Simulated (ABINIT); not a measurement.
# Bands of ZrO₂ along high-symmetry lines

ZrO₂ (space group Fm3̄m, No. 225), a = 5.070 Å. The bands below were computed with PBE in ABINIT (a plane-wave cutoff of 980 eV). Dots are the computed points. Zero is the top of the valence band.

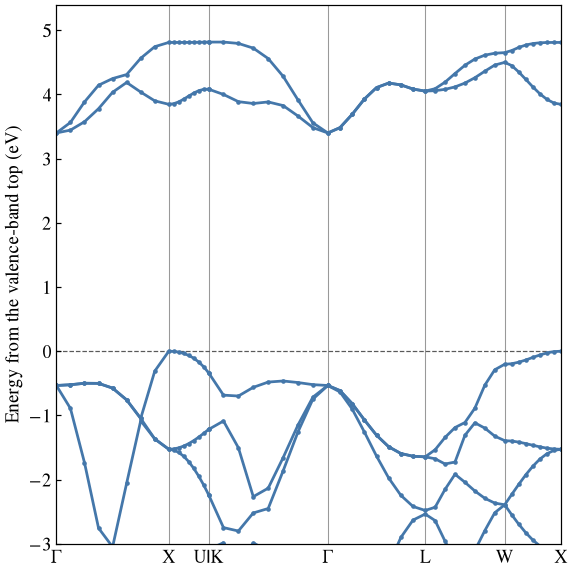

Along this path the valence-band top lies at X and the conduction-band bottom at Γ. That makes an indirect gap of 3.40 eV. Vertical transitions start at 3.85 eV, at X. Gaps from PBE tend to fall short of measured ones, often by a third or more.

Wall times in the study that this comes from, which may hold more runs than are used here (ABINIT, PBE, ZrO2, 3 atoms, cutoff 36 Ha), all on 8 MPI ranks of Intel Xeon Platinum 8259CL at 2.50GHz (Skylake/Cascade Lake), shared host:

| run | k-mesh | wall time |
| --- | --- | --- |
| SCF | 8×8×8 | 24 s |
| bands | – | 15 s |

Each time is that of one step. Some steps read the files of earlier runs, which need not all be listed here.
